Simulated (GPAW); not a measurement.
**NaScSe2: convergence and level of theory in optics**

Settings are changed, step by step, from a base run on NaScSe2.

Calculated with GPAW 26.7.0; DFT, PBE, plane-wave PAW (GPAW data sets), scalar-relativistic, RPA, optical limit.

### Step 1. The structure

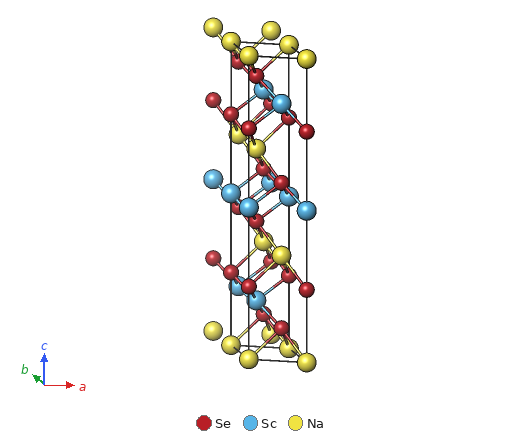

The starting structure, seen slightly off an axis (selenium red, scandium blue, sodium yellow). 1×2×1 cells are drawn. This picture shows the conventional cell, with its axes. Bonds to atoms that aren't drawn are left out. Some periodic images of atoms are drawn too.

### Step 2. Ground state

The self-consistent density comes first; it also tells whether there is a gap, which decides the occupations and the need for a Drude term.

This step: DFT, PBE, plane-wave PAW (GPAW data sets), scalar-relativistic, ground state (GPAW 26.7.0).

Input file gs.py:

```python
from ase import Atoms
from ase.dft.bandgap import bandgap
from gpaw import GPAW, PW, FermiDirac

atoms = Atoms(['Se', 'Se', 'Sc', 'Na'],
              cell=[[1.959549965388, 1.131346700007, 6.902670000000],
                    [-1.959549965388, 1.131346700007, 6.902670000000],
                    [0.000000000000, -2.262693400014, 6.902670000000]],
              scaled_positions=[[0.760420000000, 0.760420000000, 0.760420000000],
                                [0.239580000000, 0.239580000000, 0.239580000000],
                                [0.500000000000, 0.500000000000, 0.500000000000],
                                [0.000000000000, 0.000000000000, 0.000000000000]],
              pbc=[True, True, True])
atoms.calc = GPAW(mode=PW(500), xc='PBE', kpts={'size': (7, 7, 7), 'gamma': True},
                  occupations=FermiDirac(0.05), maxiter=150, txt='gs.txt')
print('energy (eV)', atoms.get_potential_energy())
print('Fermi level (eV)', atoms.calc.get_fermi_level())
print('valence electrons', atoms.calc.get_number_of_electrons())
print('gap (eV)', bandgap(atoms.calc, output=None)[0])
print('direct gap (eV)', bandgap(atoms.calc, direct=True, output=None)[0])
atoms.calc.write('gs.gpw')
```

Started as:

```sh
$ OMP_NUM_THREADS=1 python gs.py
```

Numbers of over 12 decimals in the logs are rounded to 6 here.

Output:

```text
__  _  _
 | _ |_)|_||  |
 |__||  | ||/\| - 26.7.0

Versions:
  Python: 3.12.14
  ASE:    3.29.0
  Numpy:  2.5.5
  Scipy:  1.18.1
  Libxc:  7.0.0

Input parameters:
  mode=PW(ecut=500.0),
  kpts=MonkhorstPack(size=(7, 7, 7), gamma=True),
  maxiter=150,
  occupations=Occupations(name='fermi-dirac', width=0.05, fixmagmom=False),
  xc=XC(name='PBE')

Diagonalizing LCAO Hamiltonian
Converting LCAO to pw mode

       Se

[...]
|         20 |         8.206 |     0.000 |
|         21 |         9.055 |     0.000 |

Gap: 1.300 eV
Transition (v -> c):
  (s=0, k=0, n=14, [0.00, 0.00, 0.00]) -> (s=0, k=39, n=15, [0.43, 0.43, -0.14])
Direct/indirect transitions are different
Direct gap: 1.936 eV
Transition at: (s=0, k=0, n=14, [0.00, 0.00, 0.00])

--- standard output ---
energy (eV) -19.337838
Fermi level (eV) 4.885553
valence electrons 30.0
gap (eV) 1.300490
direct gap (eV) 1.936134
[key lines of the parts left out:]
Converged in 10 steps
Free energy:     -19.337838
dipole moment: (-0.000000, -0.000000, -19.324713)  # |e|*Ang
```

The job ended after 1.9 min (1 thread of Arm Neoverse V1, shared host; peak memory 0.29 GiB).

Read-outs, printed or worked out from the files:

- energy: -19.34 eV
- Fermi energy: 4.886 eV
- gap on the k-mesh: 1.300 eV
- direct gap on the mesh: 1.936 eV
- electrons: 30

There is a gap, 1.30 eV on this mesh (points off the mesh can give less), so no carriers' term is needed.

### Step 3. Bands for the response

The response needs many more empty bands than the density does.

This step: DFT, PBE, plane-wave PAW (GPAW data sets), scalar-relativistic, bands at fixed density (GPAW 26.7.0).

Input file nscf.py:

```python
from ase.dft.bandgap import bandgap
from gpaw import GPAW, FermiDirac

calc = GPAW('gs.gpw').fixed_density(kpts={'size': (9, 9, 9), 'gamma': True}, nbands=65, convergence={'bands': 59},
                                    occupations=FermiDirac(0.001), txt='nscf.txt')
print('gap (eV)', bandgap(calc, output=None)[0])
print('direct gap (eV)', bandgap(calc, direct=True, output=None)[0])
print('top band over the Fermi level (eV)', min(calc.get_eigenvalues(kpt=k)[58] for k in range(len(calc.get_ibz_k_points()))) - calc.get_fermi_level())
calc.write('full.gpw', mode='all')
```

Started as:

```sh
$ OMP_NUM_THREADS=1 python nscf.py
```

Output:

```text
Diagonalizing LCAO Hamiltonian
Converting LCAO to pw mode
convergence criteria:
- Maximum integral of absolute [eigenst]ate change: 4e-08 eV^2 / valence electron
maximum number of iterations: 150

SCF iterations
|iter     |      energy | eigst |  dens |
|iter:   1||             | +3.72 |       |
|iter:   2||             | +2.43 |       |
|iter:   3||             | +1.49 |       |
[...]
|iter:  14||             | -6.88 |       |
|iter:  15||             | -7.27 |       |
|iter:  16||             | -7.59c|       |
SCF steps: 16
  __  _  _
 | _ |_)|_||  |
 |__||  | ||/\| - 26.7.0

Versions:
  Python: 3.12.14
  ASE:    3.29.0
  Numpy:  2.5.5
  Scipy:  1.18.1
  Libxc:  7.0.0

Input parameters:
  mode=PW(ecut=500.0),
  convergence={'bands': 59},
  gpts=array([40, 40, 40]),
  kpts=MonkhorstPack(size=(9, 9, 9), gamma=True),
  maxiter=150,
  nbands=65,
  occupations=Occupations(name='fermi-dirac', width=0.001, fixmagmom=False),
  parallel={},
  xc=XC(name='PBE')

--- standard output ---
gap (eV) 1.289471
direct gap (eV) 1.936134
top band over the Fermi level (eV) 27.321271
```

Run time: 15 min. Hardware: 1 thread; peak memory 0.5 GiB.

This step gave:

- gap on the k-mesh: 1.289 eV

### Step 4. Dielectric function, RPA

Transitions between filled and empty bands, summed over the zone, give the optical response, so mesh, band count and broadening shape it.

The induced potential is part of this response.

This step: DFT, PBE, plane-wave PAW (GPAW data sets), scalar-relativistic, RPA, optical limit (GPAW 26.7.0).

Input file df.py:

```python
from gpaw.response.df import DielectricFunction

df = DielectricFunction('full.gpw', frequencies={'type': 'nonlinear', 'domega0': 0.03, 'omega2': 8},
                        ecut=60,
                        eta=0.15,
                        nbands=59,
                        txt='df.txt')
for direction in ['x', 'z']:
    df.get_dielectric_function(xc='RPA', direction=direction, filename=f'df_{direction}.csv')
```

Started as:

```sh
$ OMP_NUM_THREADS=1 python df.py
```

Output:

```text
Using integrator: PointIntegrator
NonLinearFrequencyDescriptor(from 0.000 to 81.130 eV, 521 points)
Nonperiodic BCs:  [False False False]
Using integrator: PointIntegrator
NonLinearFrequencyDescriptor(from 0.000 to 81.130 eV, 521 points)
Nonperiodic BCs:  [False False False]

Calculating chi0 body with:
    Ground state adapter containing:
    Number of spins: 1
    Number of kpoints: 729
    Number of irreducible kpoints: 85
    Number of completely occupied states: 15
    Number of partially occupied states: 15

    Linear response parametrization:
    q_c: [0.0, 0.0, 0.0]
[...]
Calculating chi0 optical extensions with:
    Ground state adapter containing:
    Number of spins: 1
    Number of kpoints: 729
    Number of irreducible kpoints: 85
    Number of completely occupied states: 15
    Number of partially occupied states: 15

    Linear response parametrization:
    Number of frequency points: 521
    Planewave cutoff: 60.0
    Number of bands: 59
    Number of planewaves: 105
    Broadening (eta): 0.15
Integrating chi0 head and wings.

Symmetries of q_c:
    Direct symmetries (Uq -> q): 12
    Indirect symmetries (TUq -> q): 0
In total 12 allowed symmetries.

85 groups of equivalent kpoints. 88.340192% reduction.

Integral kind: spectral function wings
```

The job ended after 2.9 min (1 thread; peak memory 0.59 GiB).

This step gave:

| Property | Result |
| --- | --- |
| electronic dielectric constant ε∞, mean over x, y and z (by symmetry where fewer were run) | 6.463 |
| main peak of Im epsilon, first axis | 2.574 eV |
| centre of weight of the strongest loss peak in the window | 16.48 eV |

Values under the direct gap are tails of Lorentzian lines. Table of Im ε by photon energy; read off at these points:

```csv
photon energy (eV),E ∥ x,E ∥ z
0.0,0,0
1.0,0.211,0.0519
2.0,3.14,0.241
2.6,8.68,1.89
3.0,5.07,2.26
4.0,6.82,2.54
4.3,7.65,3.13
5.0,6.69,3.15
6.0,4.10,4.92
7.0,3.69,5.26
7.3,4.15,6.74
7.4,4.08,7.14
8.0,3.23,3.90
9.0,2.92,2.12
10.0,2.24,1.91
11.0,2.04,1.85
12.0,1.55,1.81
13.0,1.13,1.37
14.0,0.822,1.14
15.0,0.639,0.892
16.0,0.627,0.717
17.0,0.398,0.659
18.0,0.434,0.584
19.0,0.356,0.430
20.0,0.357,0.374
21.0,0.282,0.308
```

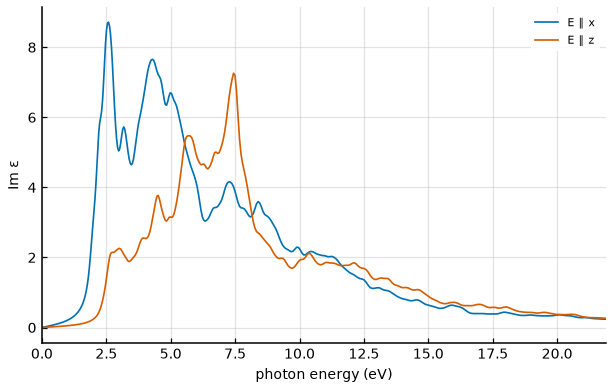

Im ε, plotted against photon energy.

The most distinct maxima of the Im ε (E ∥ x) lie at 2.59, 4.29 and 7.27 eV, the highest at 2.59 eV. 

### Step 5. ALDA kernel

ALDA on top of RPA lets exchange and correlation respond too.

This step: DFT, PBE, plane-wave PAW (GPAW data sets), scalar-relativistic, linear-response TDDFT with the ALDA kernel, optical limit (GPAW 26.7.0).

df.py, as its differences from that of step 4:

```diff
@@ -8,2 +8,2 @@
 for direction in ['x', 'z']:
-    df.get_dielectric_function(xc='RPA', direction=direction, filename=f'df_{direction}.csv')
+    df.get_dielectric_function(xc='ALDA', direction=direction, filename=f'df_{direction}.csv')
```

Started as:

```sh
$ OMP_NUM_THREADS=1 python df.py
```

Output:

```text
Using integrator: PointIntegrator
NonLinearFrequencyDescriptor(from 0.000 to 81.130 eV, 521 points)
Nonperiodic BCs:  [False False False]
Using integrator: PointIntegrator
NonLinearFrequencyDescriptor(from 0.000 to 81.130 eV, 521 points)
Nonperiodic BCs:  [False False False]

Calculating chi0 body with:
    Ground state adapter containing:
    Number of spins: 1
    Number of kpoints: 729
    Number of irreducible kpoints: 85
    Number of completely occupied states: 15
    Number of partially occupied states: 15

    Linear response parametrization:
    q_c: [0.0, 0.0, 0.0]
[...]
Calculating chi0 optical extensions with:
    Ground state adapter containing:
    Number of spins: 1
    Number of kpoints: 729
    Number of irreducible kpoints: 85
    Number of completely occupied states: 15
    Number of partially occupied states: 15

    Linear response parametrization:
    Number of frequency points: 521
    Planewave cutoff: 60.0
    Number of bands: 59
    Number of planewaves: 105
    Broadening (eta): 0.15
Integrating chi0 head and wings.

Symmetries of q_c:
    Direct symmetries (Uq -> q): 12
    Indirect symmetries (TUq -> q): 0
In total 12 allowed symmetries.

85 groups of equivalent kpoints. 88.340192% reduction.

Integral kind: spectral function wings
```

Run time: 3.1 min. Hardware: 1 thread; peak memory 1.1 GiB.

Numbers from this step:

| Property | Result |
| --- | --- |
| electronic dielectric constant ε∞, mean over x, y and z (by symmetry where fewer were run) | 6.860 |
| main peak of Im epsilon, first axis | 2.557 eV |
| centre of weight of the strongest loss peak in the window | 16.61 eV |

The runs together, line E ∥ x. The Im ε, E ∥ x by photon energy; read off at these points:

```csv
photon energy (eV),base run,ALDA kernel
0.0,0,0
1.0,0.211,0.226
2.0,3.14,3.38
2.5,8.41,9.02
2.6,8.68,9.12
3.0,5.07,5.25
4.0,6.82,7.86
4.3,7.65,8.78
5.0,6.69,7.37
6.0,4.10,4.27
7.0,3.69,4.11
7.3,4.15,4.45
8.0,3.23,3.37
9.0,2.92,2.97
10.0,2.24,2.34
11.0,2.04,2.09
12.0,1.55,1.48
13.0,1.13,1.06
14.0,0.822,0.778
15.0,0.639,0.614
16.0,0.627,0.612
17.0,0.398,0.390
18.0,0.434,0.418
19.0,0.356,0.342
20.0,0.357,0.341
21.0,0.282,0.256
```

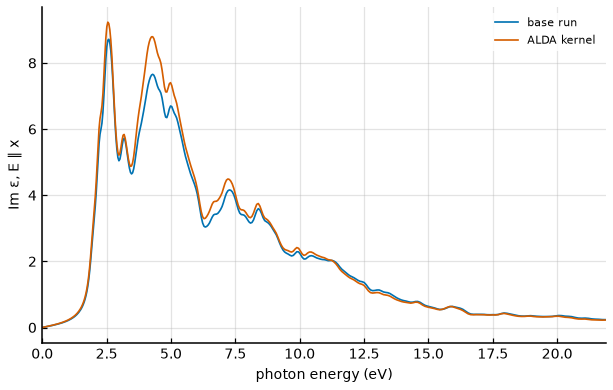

Im ε, E ∥ x, plotted against photon energy.

ε∞ goes from 6.46 to 6.86, the main peak goes from 2.57 to 2.56 eV and the centre of weight of the strongest loss peak goes from 16.5 to 16.6 eV, at about the same cost with the bands' step included (this step alone took 3.1 min, against 2.9 min).

### Step 6. Outcome

```json
{"electronic dielectric constant ε∞, mean over x, y and z (by symmetry where fewer were run) (RPA)": "6.46", "main peak of Im epsilon, first axis": "2.57 eV", "centre of weight of the strongest loss peak in the window, first axis": "16.5 eV"}
```

In words: ε∞ moves in “ALDA kernel” (+6 %). On the mesh the gap is 1.29 eV and the least direct gap 1.94 eV, so on this mesh the band edges lie at different points. In the base spectrum excitons and phonon-assisted transitions are missing; PBE gaps are as a rule too small, which pulls the onset down and ε∞ up. The sum runs over mesh points, so small or evenly spaced maxima can still be ripples of the mesh. In this version of GPAW the matrix elements of the optical limit are incomplete, which can lower ε − 1 by up to a tenth where first-row anions or d states rule, and shift it by more in d metals.

[Machine, clock and banner lines and Python warnings are left out of the logs.]

[Logs are printed without paths, hosts, clocks, repeated set-up lines and the standing remarks that a program may print on its own settings, such as how far it seeks lower states.]

[Hosts, paths, dates, database ids (printed as entryN), source tags and the programs' standing remarks are cut or masked in the printed files.]
